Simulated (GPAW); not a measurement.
Consider Sn on a Se site (antisite) in SnSe.

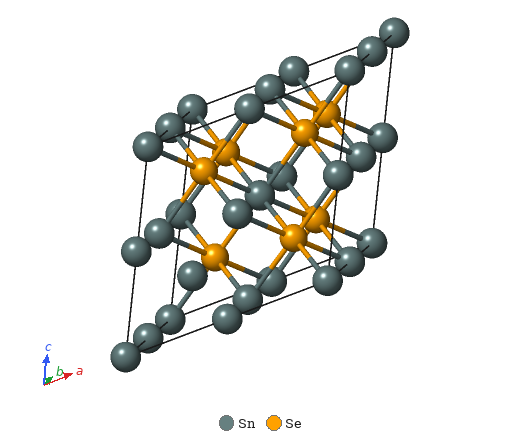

The structure (tin teal, selenium orange). Bonds to atoms that aren't drawn are left out. Some periodic images of atoms are drawn too.

```xyz
16
Lattice="0.0000 6.0200 6.0200 6.0200 0.0000 6.0200 6.0200 6.0200 0.0000" Properties=species:S:1:pos:R:3 pbc="T T T"
Sn    6.0194    0.0091    6.0150
Sn    3.0338    9.0321    6.0064
Sn    3.0033    0.0194    2.9997
Sn    6.0370    9.0369    3.0506
Sn    6.0227    3.0118    3.0224
Sn    3.0220    6.0205    3.0071
Sn    3.0427    3.0093    5.9836
Sn    6.0230    6.0107    6.0276
Sn    3.0114    3.0148    2.9870
Se    6.0203    6.0210    3.0102
Se    6.0185    3.0110    6.0156
Se    3.0119    6.0201    6.0179
Se    9.0319    6.0215    6.0176
Se    6.0179    9.0309    6.0158
Se    6.0193    6.0201    9.0303
Se    9.0350    9.0347    9.0207
```

Absorber: atom 2, with 1 Se at 2.98 Å, 1 Sn at 3.00 Å, 3 Se at 3.01 Å and 1 Se at 3.04 Å (octahedral; 3.0 Å from the defect atom). Method: GPAW, LDA, excited-electron core hole (neutral cell), 16-atom cell with 8.5 Å between holes, 3×3×3 k points, dipole transitions, Gaussian full width 8.49 eV.

Where do the maxima of the Sn K edge fall?

Main maxima up to 22 eV above the zero (height): 3.0 eV (1.36). A K edge sees empty p states on the absorber. 

The Sn K spectrum (energy from the lowest empty level; intensity scaled to a mean of 1 over the first 20 eV):

```
E (eV)  isotropic  ε ∥ x  ε ∥ z
  -2.0       0.69   0.76   0.54
  -0.5       0.99   1.08   0.80
   1.0       1.24   1.33   1.05
   2.5       1.36   1.43   1.22
   4.0       1.33   1.36   1.27
   5.5       1.21   1.20   1.22
   7.0       1.05   1.02   1.12
   8.5       0.93   0.89   1.00
  10.0       0.85   0.83   0.91
  11.5       0.82   0.82   0.84
  13.0       0.82   0.83   0.81
  14.5       0.83   0.85   0.80
  16.0       0.84   0.86   0.80
  17.5       0.85   0.87   0.82
  19.0       0.87   0.88   0.85
  20.5       0.90   0.90   0.90
  22.0       0.95   0.94   0.96
  23.5       0.98   0.97   1.01
  25.0       0.99   0.97   1.02
```

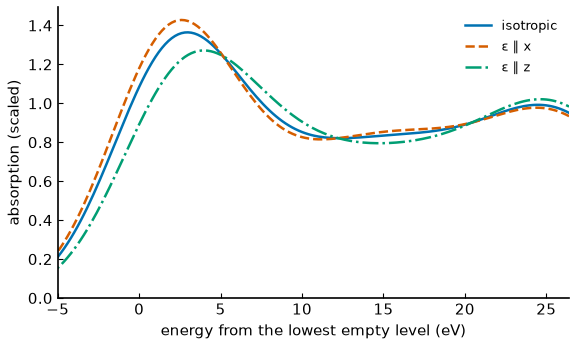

The Sn K edge.

The script folds with a Gaussian, whereas the core hole's own line is a Lorentzian, so the onset is too steep and the first peak too high. The cell shows no gap over 0.35 eV; the host's own band filling, the defect's levels or the functional may be the cause. In so small a cell the defects form an ordered array, and no site is far from one.

Measured cost of the runs behind these results (GPAW, LDA, Sn9Se7, 16 atoms, k-mesh 3×3×3, cutoff 400 eV), all on 4 MPI ranks of Arm Neoverse V1, shared host:

| run | spectrum's k-mesh | empty bands | core hole | wall time |
| --- | --- | --- | --- | --- |
| SCF | – | – | – | 89 s |
| core-level spectrum | 3×3×3 | 204 | XCH | 6.7 min |

[Banner, clock and machine lines of the logs are left out without a mark of their own.]

[Logs are printed without paths, hosts, clocks, repeated set-up lines and the standing remarks that a program may print on its own settings, such as how far it seeks lower states.]

[Hosts, paths, dates, database ids (printed as entryN), source tags and the programs' standing remarks are cut or masked in the printed files.]

[Lists of maxima count a maximum above −3 eV only where it reaches 4 % of the highest in the window and stands out from its surroundings by 2 % of it (1.5 % where it reaches 55 %); shoulders and weaker maxima are passed over, and of the rest the first, up to two pre-edge ones and the few strongest are named.]
